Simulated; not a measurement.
# The crystal structure of BN

BN (space group F4̄3m, No. 216), a = 3.609 Å. Cell and atoms were relaxed with r²SCAN.

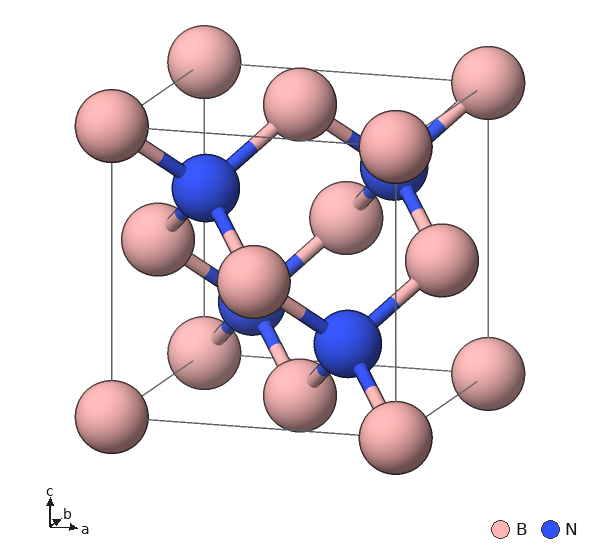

An atom on a face belongs half to this cell, one on an edge a quarter and one at a corner an eighth, since the neighbouring cells share it. That gives:

```
element        place  drawn  share of each  atoms
      B  at a corner      8            1/8      1
      B    on a face      6            1/2      3
      N       inside      4              1      4
```

So the cell holds 4 B and 4 N, which is four formula units of BN.

Its volume is 47.00 Å³ and the atoms in it weigh 99.27 u, so the density is 99.27 × 1.6605 / 47.00 = 3.51 g/cm³.

The run (cell relaxation, r2SCAN, BN, 2 atoms, k-mesh 8×8×8, cutoff 500 eV) took 1.1 s on 4 threads of Intel Xeon Platinum 8375C at 2.90GHz (Ice Lake), shared host.
